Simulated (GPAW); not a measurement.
# Sn K edge of SnP (I4mm): cell size and cost

How large a supercell does the Sn K edge of SnP (I4mm) need, and what does it cost? The absorber has 1 P at 2.55 Å and 4 P at 2.74 Å (distorted square pyramidal, site symmetry 4mm).

The runs were made apart and are set side by side; the one with the holes farthest apart serves as the reference. All curves get a further Gaussian of 1.5 eV full width, so that line shapes and meshes matter less.

## (1) Cost and result by level

| run | hole distance (Å) | k mesh | core time | raw zero (eV) | zero less the added terms (eV) | r.m.s. from the reference after the best shift (%) |
| --- | --- | --- | --- | --- | --- | --- |
| GPAW LDA, 8 atoms | 5.4 | 5×5×5 | 4 min | 29255.9 | - | 0 |
| GPAW LDA, 12 atoms | 6.8 | 3×3×3 | 9.2 min | 29255.8 | - | - |

Times are from shared hosts.

```tsv
E (eV)	GPAW LDA, 8 atoms	GPAW LDA, 12 atoms
-2.0	0.49	0.47
-0.5	0.74	0.71
1.0	0.98	0.95
2.5	1.16	1.14
4.0	1.24	1.23
5.5	1.22	1.23
7.0	1.16	1.17
8.5	1.07	1.08
10.0	0.99	1.00
11.5	0.94	0.94
13.0	0.90	0.90
14.5	0.88	0.87
16.0	0.86	0.85
17.5	0.83	0.83
19.0	0.81	0.81
20.5	0.79	0.79
22.0	0.78	0.78
23.5	0.78	0.78
25.0	0.79	0.78
26.5	0.80	0.79
28.0	0.81	0.80
29.5	0.80	0.80
```

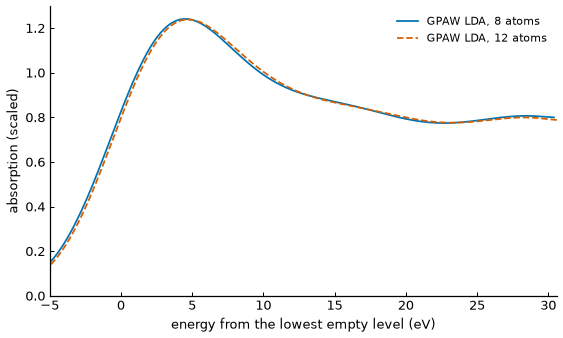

The spectra after the common broadening.

## (2) Reading

The smallest cell differs from the reference by 0 % r.m.s. after a shift of 0.2 eV at 0.44 of its cost, so it already gives the shape. Its highest intensity below 24 eV lies at 4.6 eV against 4.8 eV. Whether the reference itself is converged wasn't tested.

The script folds with a Gaussian, whereas the core hole's own line is a Lorentzian, so the onset is too steep and the first peak too high. Lifetime broadening is put in by hand, and intensities beyond about 20 eV depend on it. An odd electron count makes a spin-paired run metallic (right for a metal, not for a magnetic or distorted insulator) in SnP (I4mm) and SnP (I4mm). Some cells keep the holes under 6.5 Å apart, so shapes are probably not fully converged. The structures are entries of the Crystallography Open Database, used as given.

Measured cost of this study's runs, whether or not they are used above (GPAW, LDA, SnP, cutoff 430 eV), on shared hosts:

| run | atoms | k-mesh | spectrum's k-mesh | empty bands | core hole | hardware | wall time |
| --- | --- | --- | --- | --- | --- | --- | --- |
| SCF | 2 | 9×9×9 | – | – | – | 4 MPI ranks of Arm Neoverse V2 | 5.7 s |
| SCF | 12 | 3×3×3 | – | – | – | 4 MPI ranks of Arm Neoverse V2 | 29 s |
| core-level spectrum | 12 | 3×3×3 | 3×3×3 | 159 | XCH | 4 MPI ranks of Arm Neoverse V2 | 2.3 min |
| SCF | 2 | 9×9×9 | – | – | – | 4 MPI ranks of Intel Xeon Platinum 8488C (Sapphire Rapids) | 6.9 s |
| SCF | 8 | 5×5×5 | – | – | – | 4 MPI ranks of Intel Xeon Platinum 8488C (Sapphire Rapids) | 24 s |
| core-level spectrum | 8 | 5×5×5 | 5×5×5 | 107 | XCH | 4 MPI ranks of Intel Xeon Platinum 8488C (Sapphire Rapids) | 61 s |

[Logs are printed without paths, hosts, clocks, repeated set-up lines and the standing remarks that a program may print on its own settings, such as how far it seeks lower states.]

[Hosts, paths, dates, database ids (printed as entryN), source tags and the programs' standing remarks are cut or masked in the printed files.]
